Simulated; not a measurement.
# Relaxation around Mg on the Li site in LiF

Mg on the Li site in LiF, a crystal with space group Fm3̄m: neutral, in a supercell of 54 atoms whose total spin moment was set to 1 μB. The atoms were relaxed with PBEsol.

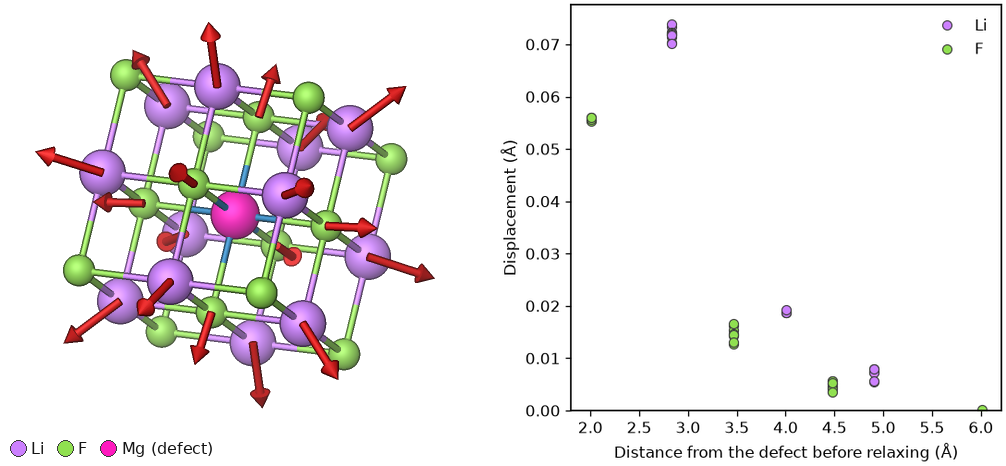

Left: the surroundings of the defect before relaxing, with arrows 20 times as long as the displacements. Right: how far each other atom moves.

The nearest neighbours of the Mg atom are six F. Their distance from it grows from 2.00 to 2.06 Å on average. The largest displacement of another atom is 0.07 Å; beyond 4.2 Å, half the shortest distance between a defect and its periodic image, no atom moves by more than 0.01 Å.

Run time: 30 s on 4 threads of Arm Neoverse V1, shared host (relaxation of atoms, PBEsol, spin-polarised, Li26MgF27, 54 atoms, k-mesh 1×1×1, cutoff 420 eV).
